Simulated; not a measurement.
Sr₄CaEu₃Se₄S₄: single-point calculation (part 1 of 2)

- system: Sr₄CaEu₃Se₄S₄ (16 atoms in the cell)
- method: DFT, PBE, plane waves, PAW, spin-polarised

The structure derives from a Materials Project entry. Figures and captions count atoms from 1; the log counts them from 0 in places.

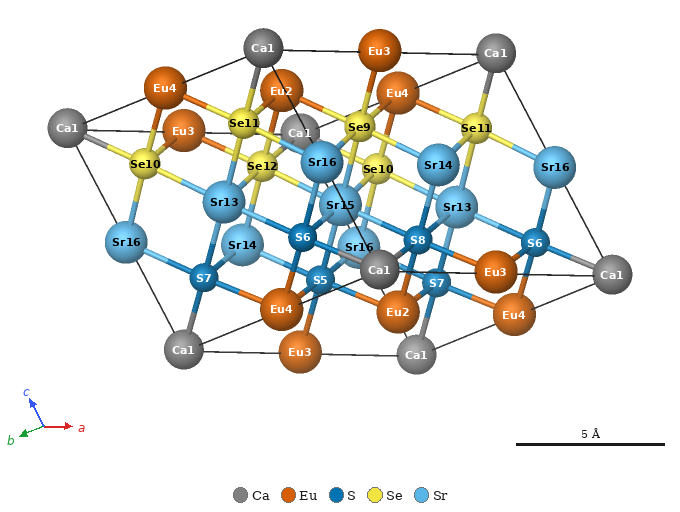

Fig. 1: The structure as given in the input (ball-and-stick view of the reduced cell, seen at an oblique angle; atoms are numbered from 1 in the order of the input). An atom can appear more than once, as a periodic image.

The input:
```yaml
crystal:
  lattice:
    - [4.2840582093, 7.4205980509, -0.0001932424]
    - [-4.2902077036, 7.4241484631, -0.0005470954]
    - [-0.001759907, 4.9478986226, 7.0213197841]
  atoms:
    - { symbol: Ca, position: [0.9969505463, 0.9969200442, 0.0090799239] }
    - { symbol: Eu, position: [0.9966580863, 0.4969470267, 0.0096914266], spin: 7.0 }
    - { symbol: Eu, position: [0.4967397839, 0.9966568569, 0.0096850924], spin: 7.0 }
    - { symbol: Eu, position: [0.496994401, 0.496870761, 0.0097441808], spin: 7.0 }
    - { symbol: S, position: [0.252516733, 0.2523967184, 0.2427239649] }
    - { symbol: S, position: [0.2502697764, 0.7541676213, 0.2415598045] }
    - { symbol: S, position: [0.7540474451, 0.2503382333, 0.2417804562] }
    - { symbol: S, position: [0.7542997697, 0.7540821053, 0.2416044863] }
    - { symbol: Se, position: [0.7479035229, 0.7478414868, 0.7565104507] }
    - { symbol: Se, position: [0.7504039675, 0.2452890282, 0.7590678703] }
    - { symbol: Se, position: [0.2454004544, 0.750277015, 0.7591406303] }
    - { symbol: Se, position: [0.2453088328, 0.2454219671, 0.7589327824] }
    - { symbol: Sr, position: [0.5025459591, 0.502566198, 0.4924663961] }
    - { symbol: Sr, position: [0.5033205796, 0.0030717957, 0.4907140821] }
    - { symbol: Sr, position: [0.0030322984, 0.5030573559, 0.4910589101] }
    - { symbol: Sr, position: [0.00309582, 0.0029856714, 0.4908705798] }
basis:
  ecutwfc: 420
kpoints:
  mp_grid: { grid: [3, 3, 4] }
hamiltonian:
  xc: pbe
scf:
  occupations: { method: gaussian, width: 0.05 }
  lower_state_search: light
output:
  forces: true
  eigenvalues: true
  stress: true
magnetization:
  spin_polarized: true
```

Run as:
```bash
dft run input.yaml --threads 8 --pin off --max-ram 14336MiB --backend cpu --events-out ev --progress --plain --runs-dir out
```

Output:
```
Engine: dft, aarch64-unknown-linux-gnu
Pseudopotentials: kind: paw
Pseudopotential: Ca, paw, valence charge 10, recommended cutoff 420 eV (normal), Ca.paw
Pseudopotential: Eu, paw, valence charge 17, recommended cutoff 420 eV (normal), Eu.paw
Pseudopotential: S, paw, valence charge 6, recommended cutoff 420 eV (normal), S.paw
Pseudopotential: Se, paw, valence charge 16, recommended cutoff 420 eV (normal), Se.paw
Pseudopotential: Sr, paw, valence charge 10, recommended cutoff 420 eV (normal), Sr.paw
Functional definition: PBE
  parameter kappa = 0.804
  parameter beta = 0.06672455060314922
  exchange = pbe_x(kappa = kappa, mu = beta*pi^2/3)
  correlation = pbe_c(beta = beta)
Crystal: 16 atoms, lattice volume = 446.862 Å³
Basis set: ecut = 420 eV, 8729 PW (Γ), exchange–correlation on 120×120×120 points (8 copies of the dense FFT grid, shifted against one another)
Bands: 126, of which v1, the nominal top of the filled ones, is band 95 counted from 1 (94 counted from 0)
Symmetry: 1 space group operations
Space group: P1 (ITA 1), of the structure as read, at distance tolerance 7.6e-5 Å
Magnetic group: BNS 1.1 (UNI 1), of the structure as read, at distance tolerance 7.6e-5 Å
k-points: 19 of 36 (time reversal used)
Non-local potential: Ca, projectors of the file, l = 0: 3, l = 1: 2, l = 2: 2
Non-local potential: Eu, projectors of the file, l = 0: 3, l = 1: 2, l = 2: 2, l = 3: 3
Non-local potential: S, projectors of the file, l = 0: 2, l = 1: 2, l = 2: 2
Non-local potential: Se, projectors of the file, l = 0: 2, l = 1: 2, l = 2: 3, l = 3: 1
Non-local potential: Sr, projectors of the file, l = 0: 3, l = 1: 2, l = 2: 2
PAW form: soft (Blöchl's): semilocal exchange-correlation on the pseudo side does not see the compensation charge
PAW one-centre angular grid: Ca, 110 points (default); XC on 64 Gauss nodes
PAW one-centre angular grid: Eu, 590 points (default); XC on 64 Gauss nodes
PAW one-centre angular grid: S, 110 points (default); XC on 64 Gauss nodes
PAW one-centre angular grid: Se, 590 points (default); XC on 64 Gauss nodes
PAW one-centre angular grid: Sr, 110 points (default); XC on 64 Gauss nodes
Initial density: superposition of atomic densities (chi_scale 0.1, normalization cell, long waves kept (reshape's long-wave potential 0.09 eV rms))
Starting moments: Σ|m| = 21 μB on 3 of 16 sites
Initial wavefunctions: pseudopotential atomic-orbital guess
Functional: x = pbe(κ = 0.804, μ = 0.2195149727645171), c = pbe(β = 0.06672455060314922)
SCF iter   1: F=—  HF=-67815.453930 eV  |F-HF|=—  |Δ(HF+E_count)|=         —  Δρ=3.28e-2 (↑3.28e-2 ↓2.34e-2)  dr2=2.74e1  dr2_m=1.10e0  M=20.111 μB ∫|m|=20.545 μB  β_m=0.30  ethr=3.10e-3  ⟨swp⟩=12.0  Hψ=27039  notcnv=0  defer=25
Mixer restart at iter 1: flushing history
preconditioner: auto → Kerker (q_TF=auto, 2.364 Å⁻¹)  [metal: Δε(μ)=0.007 eV  Ē_g=7.102 eV  σ=0.050 eV  W_gap=0.08  n_scr=112 (ndim 8)  ℏωp=16.2 eV  f_vac=0.000  D(μ)=29.91/eV (n_scr^D=330)]
spin=Collinear: Kerker preconditioning applied to the charge; magnetization (m = ρ↑ − ρ↓) channel mixes plain (no charge-response kernel on spin).
SCF iter   2: F=—  HF=-67813.047134 eV  |F-HF|=—  |Δ(HF+E_count)|=    2.41e0  Δρ=2.24e-2 (↑2.24e-2 ↓1.68e-2)  dr2=1.56e1  dr2_m=4.91e-1  M=20.196 μB ∫|m|=20.620 μB  β_m=0.60  ethr=3.10e-3  ⟨swp⟩=3.1  Hψ=7473  notcnv=0  defer=629
SCF iter   3: F=—  HF=-67810.659618 eV  |F-HF|=—  |Δ(HF+E_count)|=    2.39e0  Δρ=1.20e-2 (↑1.20e-2 ↓5.12e-3)  dr2=2.01e0  dr2_m=1.31e-1  M=20.718 μB ∫|m|=21.144 μB  β_m=0.59  ethr=3.10e-3  ⟨swp⟩=4.4  Hψ=9213  notcnv=0  defer=629
SCF iter   4: F=—  HF=-67811.005383 eV  |F-HF|=—  |Δ(HF+E_count)|=   3.46e-1  Δρ=3.95e-3 (↑3.95e-3 ↓3.32e-3)  dr2=3.54e-1  dr2_m=7.22e-3  M=20.833 μB ∫|m|=21.280 μB  β_m=0.77  ethr=1.06e-3  ⟨swp⟩=5.5  Hψ=10122  notcnv=0  defer=656
SCF iter   5: F=—  HF=-67811.197545 eV  |F-HF|=—  |Δ(HF+E_count)|=   1.92e-1  Δρ=4.54e-3 (↑4.54e-3 ↓1.41e-3)  dr2=2.07e-1  dr2_m=1.54e-2  M=20.905 μB ∫|m|=21.404 μB  β_m=0.74  ethr=1.87e-4  ⟨swp⟩=4.3  Hψ=9087  notcnv=0  defer=676
SCF iter   6: F=—  HF=-67811.242942 eV  |F-HF|=—  |Δ(HF+E_count)|=   4.54e-2  Δρ=1.05e-3 (↑1.05e-3 ↓8.27e-4)  dr2=4.77e-2  dr2_m=2.78e-4  M=20.981 μB ∫|m|=21.462 μB  β_m=0.86  ethr=1.09e-4  ⟨swp⟩=6.1  Hψ=10280  notcnv=0  defer=676
SCF iter   7: F=—  HF=-67811.238380 eV  |F-HF|=—  |Δ(HF+E_count)|=   4.56e-3  Δρ=3.99e-4 (↑3.75e-4 ↓3.99e-4)  dr2=8.03e-3  dr2_m=2.97e-5  M=20.986 μB ∫|m|=21.460 μB  β_m=0.86  ethr=2.52e-5  ⟨swp⟩=3.9  Hψ=9952  notcnv=0  defer=678
SCF iter   8: F=—  HF=-67811.236559 eV  |F-HF|=—  |Δ(HF+E_count)|=   1.82e-3  Δρ=3.84e-4 (↑3.84e-4 ↓1.82e-4)  dr2=2.54e-3  dr2_m=9.93e-5  M=20.981 μB ∫|m|=21.454 μB  β_m=0.93  ethr=4.25e-6  ⟨swp⟩=2.7  Hψ=8972  notcnv=0  defer=683
SCF iter   9: F=—  HF=-67811.237357 eV  |F-HF|=—  |Δ(HF+E_count)|=   7.98e-4  Δρ=2.28e-4 (↑2.28e-4 ↓7.83e-5)  dr2=1.00e-3  dr2_m=4.23e-5  M=20.971 μB ∫|m|=21.444 μB  β_m=0.95  ethr=1.34e-6  ⟨swp⟩=2.0  Hψ=8589  notcnv=0  defer=681
SCF iter  10: F=—  HF=-67811.237443 eV  |F-HF|=—  |Δ(HF+E_count)|=   8.58e-5  Δρ=1.32e-4 (↑1.32e-4 ↓5.42e-5)  dr2=3.53e-4  dr2_m=1.48e-5  M=20.967 μB ∫|m|=21.440 μB  β_m=0.85  ethr=5.31e-7  ⟨swp⟩=2.2  Hψ=8536  notcnv=0  defer=681
SCF iter  11: F=—  HF=-67811.237379 eV  |F-HF|=—  |Δ(HF+E_count)|=   6.41e-5  Δρ=6.71e-5 (↑6.71e-5 ↓3.57e-5)  dr2=1.05e-4  dr2_m=3.22e-6  M=20.965 μB ∫|m|=21.439 μB  β_m=0.82  ethr=1.87e-7  ⟨swp⟩=2.2  Hψ=8557  notcnv=0  defer=681
SCF iter  12: F=—  HF=-67811.237357 eV  |F-HF|=—  |Δ(HF+E_count)|=   2.15e-5  Δρ=4.07e-5 (↑4.07e-5 ↓1.86e-5)  dr2=2.76e-5  dr2_m=1.29e-6  M=20.965 μB ∫|m|=21.439 μB  β_m=0.77  ethr=5.54e-8  ⟨swp⟩=2.1  Hψ=7519  notcnv=0  defer=681
SCF iter  13: F=—  HF=-67811.242777 eV  |F-HF|=—  |Δ(HF+E_count)|=   5.42e-3  Δρ=2.37e-5 (↑2.37e-5 ↓1.18e-5)  dr2=8.82e-6  dr2_m=4.05e-7  M=20.966 μB ∫|m|=21.439 μB  β_m=0.71  ethr=1.46e-8  ⟨swp⟩=2.0  Hψ=8386  notcnv=0  defer=681
SCF iter  14: F=—  HF=-67811.242777 eV  |F-HF|=—  |Δ(HF+E_count)|=   1.04e-8  Δρ=1.30e-5 (↑1.30e-5 ↓7.15e-6)  dr2=2.99e-6  dr2_m=1.29e-7  M=20.966 μB ∫|m|=21.439 μB  β_m=0.85  ethr=4.67e-9  ⟨swp⟩=2.3  Hψ=8010  notcnv=0  defer=681
SCF iter  15: F=—  HF=-67811.242778 eV  |F-HF|=—  |Δ(HF+E_count)|=   1.07e-6  Δρ=7.10e-6 (↑7.10e-6 ↓2.80e-6)  dr2=5.78e-7  dr2_m=4.06e-8  M=20.966 μB ∫|m|=21.439 μB  β_m=0.85  ethr=1.58e-9  ⟨swp⟩=2.0  Hψ=7590  notcnv=0  defer=681
SCF iter  16: F=—  HF=-67811.242778 eV  |F-HF|=—  |Δ(HF+E_count)|=   1.88e-7  Δρ=2.42e-6 (↑2.42e-6 ↓1.20e-6)  dr2=9.68e-8  dr2_m=4.37e-9  M=20.966 μB ∫|m|=21.439 μB  β_m=0.93  ethr=3.06e-10  ⟨swp⟩=2.0  Hψ=7402  notcnv=0  defer=681
SCF iter  17: F=—  HF=-67811.242778 eV  |F-HF|=—  |Δ(HF+E_count)|=   3.36e-8  Δρ=2.54e-6 (↑2.54e-6 ↓4.84e-7)  dr2=3.99e-8  dr2_m=6.07e-9  M=20.966 μB ∫|m|=21.439 μB  β_m=0.75  ethr=5.12e-11  ⟨swp⟩=2.0  Hψ=8385  notcnv=0  defer=681
SCF iter  18: F=—  HF=-67811.242778 eV  |F-HF|=—  |Δ(HF+E_count)|=   1.91e-9  Δρ=9.07e-7 (↑9.07e-7 ↓3.25e-7)  dr2=9.61e-9  dr2_m=6.72e-10  M=20.966 μB ∫|m|=21.439 μB  β_m=0.76  ethr=2.11e-11  ⟨swp⟩=2.1  Hψ=8369  notcnv=0  defer=681
SCF iter  19: F=—  HF=-67811.242778 eV  |F-HF|=—  |Δ(HF+E_count)|=   8.50e-9  Δρ=4.88e-6 (↑4.88e-6 ↓1.93e-7)  dr2=1.42e-7  dr2_m=2.39e-8  M=20.966 μB ∫|m|=21.439 μB  β_m=0.75  ethr=5.08e-12  ⟨swp⟩=2.1  Hψ=7563  notcnv=0  defer=681
SCF iter  20: F=-67811.242778 eV  HF=-67811.242778 eV  |F-HF|=1.83e-8  |Δ(HF+E_count)|=   5.59e-9  Δρ=1.63e-6 (↑1.63e-6 ↓1.20e-7)  dr2=1.76e-8  dr2_m=2.63e-9  M=20.966 μB ∫|m|=21.439 μB  ethr=5.08e-12  ⟨swp⟩=18.6  Hψ=31131  notcnv=0
SCF 1 converged in 20 iterations: F = -67811.242778 eV  dr2 = 1.76e-8
  greatest PAW one-centre occupation: 1.000 electrons in one spin orbital (limit 2), on the Se atom at site 10 (counted from 0), in its partial waves of l = 2
```

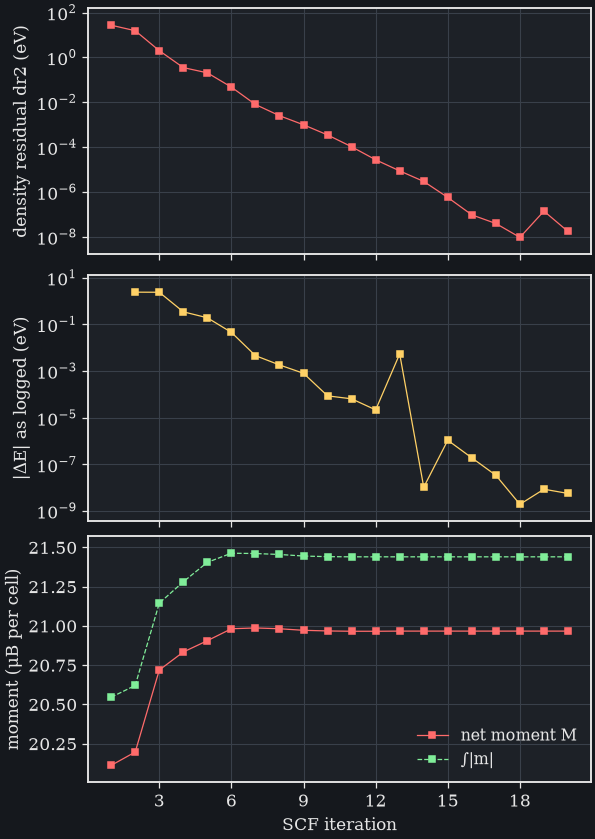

Fig. 2: Convergence of the self-consistent field: density residual dr2, size of the energy change and magnetic moment against the SCF iteration. The residual comes down, with one marked jump up, by a factor of about 15, at step 19. The net moment goes from 20.1 to 21.0 μB per cell.

```
SCF converged after 20 iterations
Magnetization: 20.9659 μB (104.9829 up, 84.0171 down)
Absolute magnetization: 21.4309 μB (∫|ρ↑−ρ↓|, with the PAW one-centre terms)
Spin contamination: 0.0310 ħ² per cell (⟨S²⟩ above its minimum at these occupations)
Per-site moments (μB) at R_I (Å): [(0.013605792975253685, 1.2155203270913022), (6.758448826028997, 1.2240734966182225), (6.758710393517801, 1.2243159014122924), (6.758668087325931, 1.2243110679872236), (-0.0320726784469106, 1.2240734966182225), (-0.020824094108805292, 1.2162381325901623), (-0.02079402306421722, 1.2175573744456916), (-0.02078292612769723, 1.2155203270913022), (-0.03264482470828867, 1.256173921065879), (-0.0209552606158238, 1.2427600151910565), (-0.0209765980985552, 1.2433217705739272), (-0.020931570236132555, 1.2435927422089863), (0.013308711410632468, 1.2591417932776356), (0.009638846733629757, 1.2464039099032722), (0.009637272727076955, 1.2468282692857557), (0.009700608652518298, 1.2466893465133304)]
Free energy (F): -67811.242778 eV
Harris-Foulkes:  -67811.242778 eV  (|F-HF|=1.83e-8)
Internal energy: -67811.236307 eV  (E = F + TS)
E sigma→0 (E₀):  -67811.239543 eV
Entropy (-TS):   -0.006471 eV (-0.404 meV/atom)
Fermi energy:    9.274287 eV
--- Per-component energies (eV) ---
  E_band       = -2056.682271
  E_kinetic    = 3227.903386
  E_local      = -21448.268624  (includes V_loc(G=0)·N_el)
  E_nonlocal   = 16.901829
  E_hartree    = 9183.370280
  E_xc         = -2180.198000
  E_vxc        = -2187.101606  (∫ρ·V_xc dr)
  E_paw        = -40844.945252  (= ΣΔE_a)
  E_vpaw       = -32.848623  (= ΣTr[D̂ρ^β])
  E_aug_tail   = -0.002411  (compensation charges beyond the density's cutoff)
  E_ewald      = -15765.997516
  E_smearing   = -0.006471  (= −TS)
  E_closure    = -0.000000  (closes the sum)
  Σ components = -67811.242778   (vs F -67811.242778, Δ=0.00e0)
```

Timing: the run behind this (16 atoms in its input) took 81 s on 8 threads of Arm Neoverse V2, with a peak memory of 3.2 GiB. The host was shared with other jobs. The program was a development build.
